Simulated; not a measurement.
# GaS (P6_3/mmc): the dielectric response by several routes

Aim: the electronic dielectric constant of GaS (P6_3/mmc) by perturbation theory, a sum over states and the RPA step of G0W0.

Calculated with an electronic-structure code; linear response on PBE, plane waves, PAW.

### Step 1. Set-up

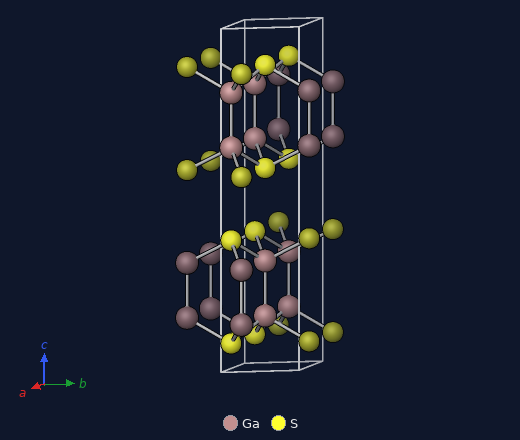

Start, viewed slightly off an axis; gallium pink, sulfur yellow. 2×1×1 cells are drawn. Some periodic images of atoms are drawn too.

Structure file:

```cif
data_structure
_symmetry_space_group_name_H-M 'P6_3/mmc'
_symmetry_Int_Tables_number 194
_cell_length_a 3.5850
_cell_length_b 3.5850
_cell_length_c 15.5000
_cell_angle_alpha 90.000
_cell_angle_beta 90.000
_cell_angle_gamma 120.000
_cell_volume 172.52
loop_
_atom_site_label
_atom_site_type_symbol
_atom_site_symmetry_multiplicity
_atom_site_Wyckoff_symbol
_atom_site_fract_x
_atom_site_fract_y
_atom_site_fract_z
_atom_site_occupancy
Ga1 Ga 4 f 0.33333 0.66667 0.17000 1
S1 S 4 f 0.33333 0.66667 0.60000 1
```

The cell and positions come from the Crystallography Open Database and are kept as given unless a step says otherwise. The default PAW set here is soft_2. Its files were made with PBE.

### Step 2. Response to a homogeneous field

The response to a uniform field gives ε∞, a yardstick for the screening that GW builds on its mesh.

This step: dielectric response by perturbation theory, PBE, plane waves, PAW.

input.yaml

```yaml
crystal:
  lattice:
    - [3.585, 0.0, 0.0]
    - [-1.7925, 3.1047010726, 0.0]
    - [0.0, 0.0, 15.5]
  atoms:
    - { symbol: Ga, position: [0.3333333333, 0.6666666667, 0.17] }
    - { symbol: Ga, position: [0.6666666667, 0.3333333333, 0.67] }
    - { symbol: Ga, position: [0.3333333333, 0.6666666667, 0.33] }
    - { symbol: Ga, position: [0.6666666667, 0.3333333333, 0.83] }
    - { symbol: S, position: [0.3333333333, 0.6666666667, 0.6] }
    - { symbol: S, position: [0.6666666667, 0.3333333333, 0.1] }
    - { symbol: S, position: [0.3333333333, 0.6666666667, 0.9] }
    - { symbol: S, position: [0.6666666667, 0.3333333333, 0.4] }
kpoints:
  mp_grid: { grid: [6, 6, 2] }
hamiltonian:
  xc: pbe
scf:
  occupations: { method: fixed }
dielectric: {}
```

The run is started by

```bash
$ dft run input.yaml --threads 3 --pin off --max-ram 64512MiB --backend cuda --events-out ev --progress --plain --runs-dir out --devices 1 --max-vram 24GiB  # rebuilt from the run's record
```

Numbers of over 12 decimals in the logs are rounded to 6 here.

Output:

```text
GPUs: using 1 of 1 available (devices: 1).
Engine: dft, x86_64-unknown-linux-gnu
Pseudopotentials: kind: paw
Pseudopotential: Ga, paw, valence charge 13, recommended cutoff 420 eV (normal), Ga.paw
Pseudopotential: S, paw, valence charge 6, recommended cutoff 420 eV (normal), S.paw
Functional definition: PBE
  parameter kappa = 0.804
  parameter beta = 0.066725
  exchange = pbe_x(kappa = kappa, mu = beta*pi^2/3)
  correlation = pbe_c(beta = beta)
device memory: the entry about to start is reckoned to put 2.4 GiB on a device that reports 71.3 GiB free (of which the cap on the GPU budget leaves the run 24.0 GiB)
GPU FFT provider: cuFFT
GPU libraries: cuBLAS 13.8.2, cuFFT 12.4.0, cuSOLVER 12.3.4
Crystal: 8 atoms, lattice volume = 172.520 Å³
Basis set: ecut = 420 eV, 3333 PW (Γ), exchange–correlation on 48×48×216 points (8 copies of the dense FFT grid, shifted against one another)
Bands: 46, of which v1, the nominal top of the filled ones, is band 38 counted from 1 (37 counted from 0)
Symmetry: 24 space group operations
k-points: 26 of 72 (irreducible under 2 space group operations, time reversal used)
Non-local potential: Ga, projectors of the file, l = 0: 2, l = 1: 2, l = 2: 3, l = 3: 1
Non-local potential: S, projectors of the file, l = 0: 2, l = 1: 2, l = 2: 2
PAW form: soft (Blöchl's): semilocal exchange-correlation on the pseudo side does not see the compensation charge
PAW one-centre angular grid: Ga, 590 points (default); XC on 64 Gauss nodes
PAW one-centre angular grid: S, 110 points (default); XC on 64 Gauss nodes
Initial density: superposition of atomic densities (neutral atoms: chi_scale 0, normalization atom), corrected by the library's trained network
Initial wavefunctions: pseudopotential atomic-orbital guess
GPU buffer pool allocated for 62208 grid points (all kernels)
GPU transforms: local potential and band sums: pruned to the plane-wave sphere, on 24×24×108
Functional: x = pbe(κ = 0.804, μ = 0.219515), c = pbe(β = 0.066725)
SCF iter   1: F=—  HF=-18745.454464 eV  |F-HF|=—  |Δ(HF+E_count)|=         —  Δρ=1.20e-3  dr2=2.07e-3  ethr=1.77e-3  ⟨swp⟩=4.0  Hψ=3863  notcnv=0  defer=128
preconditioner: auto → Resta (q_TF=auto, 2.380 Å⁻¹)  ε∞=4.0  [insulator: Δε(μ)=1.568 eV  Ē_g=14.161 eV  n_scr=52 (ndim 8)  ℏωp=24.6 eV  f_vac=0.035  ε∞_Penn≈4.0]
SCF iter   2: F=—  HF=-18745.454653 eV  |F-HF|=—  |Δ(HF+E_count)|=   1.90e-4  Δρ=6.25e-4  dr2=4.79e-4  ethr=2.73e-6  ⟨swp⟩=2.1  Hψ=2446  notcnv=0  defer=156
SCF iter   3: F=—  HF=-18745.455137 eV  |F-HF|=—  |Δ(HF+E_count)|=   4.84e-4  Δρ=1.94e-4  dr2=4.52e-5  ethr=6.30e-7  ⟨swp⟩=2.0  Hψ=2130  notcnv=0  defer=154
SCF iter   4: F=—  HF=-18745.455054 eV  |F-HF|=—  |Δ(HF+E_count)|=   8.32e-5  Δρ=7.07e-5  dr2=6.73e-6  ethr=5.95e-8  ⟨swp⟩=2.0  Hψ=2080  notcnv=0  defer=104
SCF iter   5: F=—  HF=-18745.455264 eV  |F-HF|=—  |Δ(HF+E_count)|=   2.10e-4  Δρ=2.29e-5  dr2=1.12e-6  ethr=8.86e-9  ⟨swp⟩=2.0  Hψ=1995  notcnv=0  defer=104
SCF iter   6: F=—  HF=-18745.455266 eV  |F-HF|=—  |Δ(HF+E_count)|=   1.80e-6  Δρ=6.29e-6  dr2=9.20e-8  ethr=1.47e-9  ⟨swp⟩=2.0  Hψ=1524  notcnv=0  defer=104
SCF iter   7: F=—  HF=-18745.455266 eV  |F-HF|=—  |Δ(HF+E_count)|=   1.55e-7  Δρ=1.64e-6  dr2=9.80e-9  ethr=1.21e-10  ⟨swp⟩=2.0  Hψ=1560  notcnv=0  defer=104
SCF iter   8: F=—  HF=-18745.455266 eV  |F-HF|=—  |Δ(HF+E_count)|=   5.00e-9  Δρ=3.94e-7  dr2=2.86e-10  ethr=1.29e-11  ⟨swp⟩=3.0  Hψ=2075  notcnv=0  defer=104
SCF iter   9: F=-18745.455266 eV  HF=-18745.455266 eV  |F-HF|=4.37e-11  |Δ(HF+E_count)|=  4.18e-10  Δρ=8.75e-8  dr2=2.05e-11  ethr=1.00e-12  ⟨swp⟩=10.4  Hψ=4487  notcnv=0
SCF 1 converged in 9 iterations: F = -18745.455266 eV  dr2 = 2.05e-11
  greatest PAW one-centre occupation: 0.995 electrons in one spin orbital (limit 2), on the Ga atom at site 1 (counted from 0), in its partial waves of l = 2
the response reads at least the filled bands of the reference SCF and the lowest empty band at each k-point, and that SCF's band table does not vouch for those bands. The notice of the band table in this run's record says why
device memory: the entry about to start is reckoned to put 0.1 GiB (of the 0.2 GiB reckoned in all, the device holds 0.1 GiB already) on a device that reports 71.2 GiB free (of which the cap on the GPU budget leaves the run 23.9 GiB)
device memory: the entry about to start is reckoned to put 2.0 GiB (of the 2.1 GiB reckoned in all, the device holds 0.1 GiB already) on a device that reports 71.2 GiB free (of which the cap on the GPU budget leaves the run 23.9 GiB)
DFPT response loops at Γ: preconditioner auto → Resta (q_TF=auto, 2.380 Å⁻¹)  ε∞=6.2 (no band partly filled); β = 1.00, the filter's whole step (`scf.mixing.beta` (0.50) is not read by the response loops at its default; to damp them type it under 1.00, their step now; it binds the ground state too); Broyden in place of MSR1
── the response to a field inside a basis, on 14×14×4 k-points: an SCF that follows is theirs, and a resumed run solves both again ──
device memory: the entry about to start is reckoned to put 0.8 GiB on a device that reports 70.8 GiB free (of which the cap on the GPU budget leaves the run 23.9 GiB)
GPU FFT provider: cuFFT
GPU libraries: cuBLAS 13.8.2, cuFFT 12.4.0, cuSOLVER 12.3.4
Bands: 39, of which v1, the nominal top of the filled ones, is band 38 counted from 1 (37 counted from 0)
k-points: 112 of 784 (irreducible under 8 space group operations)
Initial density: handed on by an earlier stage of this run
Initial wavefunctions: pseudopotential atomic-orbital guess (no wavefunctions were taken with the density)
GPU buffer pool allocated for 62208 grid points (all kernels)
GPU transforms: band sums: pruned to the plane-wave sphere, on 24×24×108
Eigensolver: Dense (112 Hₖ)
SCF iter   1: F=—  HF=-18745.158775 eV  |F-HF|=—  |Δ(HF+E_count)|=         —  Δρ=5.75e-4  dr2=2.51e-4  ethr=1.00e-1
preconditioner: auto → Resta (q_TF=auto, 2.380 Å⁻¹)  ε∞=4.7  [insulator: Δε(μ)=1.657 eV  Ē_g=12.825 eV  n_scr=52 (ndim 8)  ℏωp=24.6 eV  f_vac=0.034  ε∞_Penn≈4.7]
SCF iter   2: F=—  HF=-18745.158845 eV  |F-HF|=—  |Δ(HF+E_count)|=   7.02e-5  Δρ=3.14e-4  dr2=7.39e-5  ethr=3.30e-7
SCF iter   3: F=—  HF=-18745.158887 eV  |F-HF|=—  |Δ(HF+E_count)|=   4.17e-5  Δρ=1.12e-4  dr2=1.46e-5  ethr=9.72e-8
SCF iter   4: F=—  HF=-18745.158886 eV  |F-HF|=—  |Δ(HF+E_count)|=   9.51e-7  Δρ=2.15e-5  dr2=9.87e-7  ethr=1.92e-8
SCF iter   5: F=-18745.158887 eV  HF=-18745.158887 eV  |F-HF|=3.94e-8  |Δ(HF+E_count)|=   7.42e-7  Δρ=3.30e-6  dr2=2.80e-8  ethr=1.30e-9
SCF 1 converged in 5 iterations: F = -18745.158887 eV  dr2 = 2.80e-8
  greatest PAW one-centre occupation: 0.994 electrons in one spin orbital (limit 2), on the Ga atom at site 3 (counted from 0), in its partial waves of l = 2
device memory: the entry about to start is reckoned to put 0.1 GiB (of the 0.5 GiB reckoned in all, the device holds 0.4 GiB already) on a device that reports 65.4 GiB free (of which the cap on the GPU budget leaves the run 23.5 GiB)
device memory: the entry about to start is reckoned to put 4.8 GiB on a device that reports 68.5 GiB free (of which the cap on the GPU budget leaves the run 23.8 GiB)
DFPT response loops at Γ: preconditioner auto → Resta (q_TF=auto, 2.380 Å⁻¹)  ε∞=6.0 (no band partly filled); β = 1.00, the filter's whole step (`scf.mixing.beta` (0.50) is not read by the response loops at its default; to damp them type it under 1.00, their step now; it binds the ground state too); Broyden in place of MSR1
SCF converged after 9 iterations
Free energy (F): -18745.455266 eV
Harris-Foulkes:  -18745.455266 eV  (|F-HF|=4.37e-11)
Internal energy: -18745.455266 eV  (E = F + TS)
E sigma→0 (E₀):  -18745.455266 eV
Fermi energy:    6.352165 eV
--- Per-component energies (eV) ---
  E_band       = -315.402816
  E_kinetic    = 888.951303
  E_local      = -9992.035447  (includes V_loc(G=0)·N_el)
  E_nonlocal   = 1815.496464
  E_hartree    = 4610.451805
  E_xc         = -663.677492
  E_vxc        = -580.206122  (∫ρ·V_xc dr)
  E_paw        = -10358.868675  (= ΣΔE_a)
  E_vpaw       = -1668.512046  (= ΣTr[D̂ρ^β])
  E_aug_tail   = -0.000440  (compensation charges beyond the density's cutoff)
  E_ewald      = -5045.772784
  E_smearing   = -0.000000  (= −TS)
  E_closure    = 0.000000  (closes the sum)
  Σ components = -18745.455266   (vs F -18745.455266, Δ=0.00e0)
--- Band table (eV; the first three rows and the last of 26) ---
  k-point 0: bands = [... 34 lower, 4.9022, 4.9270, 4.9270, 6.3522, 7.9957, 8.6947, 9.1915, 9.4005, ... 4 higher]
  k-point 1: bands = [... 34 lower, 4.8969, 4.8969, 5.6258, 5.6258, 8.4362, 8.4362, 9.2779, 9.2779, ... 4 higher]
  k-point 2: bands = [... 34 lower, 4.4526, 4.5881, 5.2770, 6.1373, 9.0820, 9.3545, 9.4472, 9.7249, ... 4 higher]
  k-point 25: bands = [... 34 lower, 3.9227, 3.9227, 4.7221, 4.7221, 8.7450, 8.7450, 9.2024, 9.2024, ... 4 higher]
--- Dielectric response (ions clamped): 3 representative field directions + reference, inside a basis on a mesh of 784 k-points (Σ response iterations 21) ---
  ε∞ (high-frequency dielectric tensor):
        6.978744     0.000000     0.000000
        0.000000     6.978744     0.000000
        0.000000     0.000000     5.540277
  Born effective charges Z* (e; rows j = field, columns β = displacement):
    site 0:
         2.26505    0.00000    0.00000
        -0.00000    2.26505    0.00000
        -0.00000    0.00000    1.00218
    site 1:
         2.26505    0.00000    0.00000
        -0.00000    2.26505    0.00000
        -0.00000   -0.00000    1.00218
    site 2:
         2.26505    0.00000    0.00000
        -0.00000    2.26505   -0.00000
         0.00000   -0.00000    1.00218
    site 3:
         2.26505   -0.00000    0.00000
        -0.00000    2.26505   -0.00000
        -0.00000    0.00000    1.00218
    site 4:
        -2.26505   -0.00000   -0.00000
         0.00000   -2.26505   -0.00000
        -0.00000   -0.00000   -1.00218
    site 5:
        -2.26505    0.00000   -0.00000
        -0.00000   -2.26505   -0.00000
         0.00000    0.00000   -1.00218
    site 6:
        -2.26505   -0.00000    0.00000
        -0.00000   -2.26505    0.00000
        -0.00000    0.00000   -1.00218
    site 7:
        -2.26505    0.00000   -0.00000
         0.00000   -2.26505    0.00000
        -0.00000   -0.00000   -1.00218
  Z* charge neutrality: 1.975e-2 e pre-enforcement
  solved inside a basis spanned on kpoints, on 14×14×4 k-points, its susceptibility summed on 16×16×4: ε∞ is read to err by 4.5e-2, Z* by 2.1e-2 e (field_mesh: kpoints solves on kpoints); Z* is corrected for what the basis lacks
```

Run time: 68 s. Hardware: 1 × NVIDIA H100 80GB HBM3 (shared by 3 runs) with 3 threads of AMD EPYC 7R13 (Zen 3), shared host; peak memory 4.7 GiB.

Numbers from this step:

```yaml
stated_error_of_eps_infinity: 0.045
```

One over ε∞ averages 0.16, under the quarter of exact exchange in PBE0, which by this rule of thumb may open the gap too far.

High-frequency dielectric tensor:

```
6.98 0.00 0.00
0.00 6.98 0.00
0.00 0.00 5.54
```

Born effective charge (e), principal values of the symmetric part by kind of site:

```csv
atom,atoms with these values,low,middle,high,mean
Ga1,4,1.00,2.27,2.27,1.84
S5,4,-2.27,-2.27,-1.00,-1.84
```

In full for S5:

```
-2.27  0.00  0.00
 0.00 -2.27  0.00
 0.00  0.00 -1.00
```

### Step 3. Independent-particle spectrum

The independent-particle spectrum shows where the oscillator strength lies, before excitons and local fields.

This step: independent-particle optics on PBE, plane waves, PAW.

input.yaml: that of step 2 with these lines changed.

```diff
@@ -15,3 +15,3 @@
 kpoints:
-  mp_grid: { grid: [6, 6, 2] }
+  mp_grid: { grid: [12, 12, 2] }
 hamiltonian:
@@ -20,2 +20,4 @@
   occupations: { method: fixed }
-dielectric: {}
+  n_extra_bands: 118
+output:
+  optics: { e_range: [0, 25], de: 0.1, sigma: 0.2 }
```

Output:

```text
[...]
GPUs: using 1 of 1 available (devices: 1).
[...]
GPU FFT provider: cuFFT
GPU libraries: cuBLAS 13.8.2, cuFFT 12.4.0, cuSOLVER 12.3.4
Crystal: 8 atoms, lattice volume = 172.520 Å³
Basis set: ecut = 420 eV, 3333 PW (Γ)
Bands: 156, of which v1, the nominal top of the filled ones, is band 38 counted from 1 (37 counted from 0)
Symmetry: 24 space group operations
[...]
k-points: 38 of 288
[...]
GPU buffer pool allocated for 62208 grid points (all kernels)
[...]
SCF iter   1: F=—  HF=-18745.471204 eV  |F-HF|=—  |Δ(HF+E_count)|=         —  Δρ=1.32e-3  dr2=2.82e-3  ethr=1.77e-3  ⟨swp⟩=4.2  Hψ=20678  notcnv=0  defer=4317
[...]
SCF iter  10: F=-18745.469827 eV  HF=-18745.469827 eV  |F-HF|=3.64e-12  |Δ(HF+E_count)|=  6.55e-11  Δρ=1.36e-8  dr2=3.80e-13  ethr=1.00e-12  ⟨swp⟩=13.7  Hψ=49634  notcnv=0
SCF 1 converged in 10 iterations: F = -18745.469827 eV  dr2 = 3.80e-13
[...]
Optics k sum: 0 of 38 k-points
Optics k sum: 2 of 38 k-points
[...]
Optics k sum: 38 of 38 k-points
[...]
SCF converged after 10 iterations
Free energy (F): -18745.469827 eV
[...]
Internal energy: -18745.469827 eV  (E = F + TS)
E sigma→0 (E₀):  -18745.469827 eV
Fermi energy:    6.350330 eV
[...]
--- Band table (eV; the first three rows and the last of 38) ---
  k-point 0: bands = [... 34 lower, 4.9008, 4.9241, 4.9241, 6.3503, 7.9944, 8.6934, 9.1905, 9.3995, ... 114 higher]
  k-point 1: bands = [... 34 lower, 4.8940, 4.8940, 5.6242, 5.6242, 8.4349, 8.4349, 9.2769, 9.2769, ... 114 higher]
  k-point 2: bands = [... 34 lower, 4.7234, 4.8291, 5.1342, 6.3063, 8.4434, 9.0118, 9.5717, 9.7765, ... 114 higher]
  k-point 37: bands = [... 34 lower, 3.8017, 3.8017, 4.5159, 4.5159, 8.3510, 8.3510, 9.4104, 9.4104, ... 114 higher]
```

Run time: 1.9 min. Hardware: 1 × NVIDIA H100 80GB HBM3 (shared by 3 runs) with 3 threads; peak memory 3.1 GiB; 4.4 min of CPU time.

This step gave:

| Property | Result |
| --- | --- |
| ε∞ without local fields (xx, yy, zz) | 7.521, 7.521, 7.641 |
| electrons in the f-sum (xx, yy, zz) | 39.89, 39.89, 39.71 |
| bands in the explicit sum (the static value is completed to all bands) | 156 |

The sum gives ε∞ = 7.52 and 7.64 without local fields.

The ε₂ has structure finer than the step of the table below, so its rows give means over 1 eV, whole bins alone (the curve runs from 0 to 25 eV). Peaks (eV: height): xx=yy 5.0: 22.5; zz 4.0: 14.3, 6.9: 8.37.

Independent particles, no local fields, Gaussian width 0.2 eV. ε₂ against photon energy; means over each step:

```csv
photon energy (eV),xx=yy,zz
1,0,0.00604
2,0.0154,0.882
3,1.44,3.66
4,6.43,12.2
5,18.1,7.08
6,9.73,7.64
7,8.67,7.65
8,4.88,4.93
9,2.77,2.35
10,2.02,2.95
11,1.55,2.31
12,0.989,1.62
13,0.733,1.13
14,0.490,0.809
15,0.440,0.631
16,0.365,0.419
17,0.306,0.404
18,0.265,0.329
19,0.285,0.382
20,0.307,0.327
21,0.173,0.151
22,0.186,0.160
23,0.132,0.134
24,0.115,0.130
```

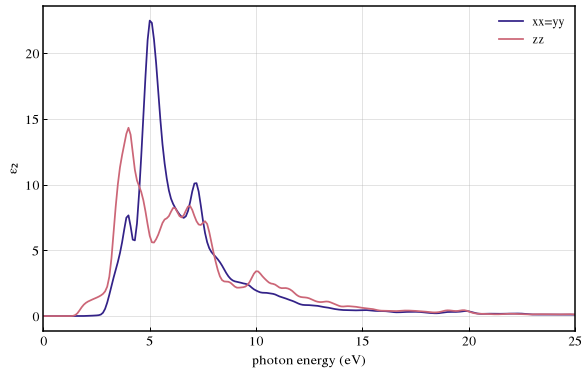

ε₂ against photon energy.

(Part 1 of 2 ends here.)

[Paths, hosts, dates, memory and timing lines, banners, echoed tables and standing remarks are left out of the program output.]

[Logs are printed without paths, hosts, clocks, repeated set-up lines and the standing remarks that a program may print on its own settings, such as how far it seeks lower states.]

[Runs of the session that timed out or met a known fault of the program may be left out.]

[Cells called generated may have been cut or substituted from an entry of the Crystallography Open Database or the Materials Project.]

[Hosts, paths, dates, database ids (printed as entryN), source tags and the programs' standing remarks are cut or masked in the printed files.]
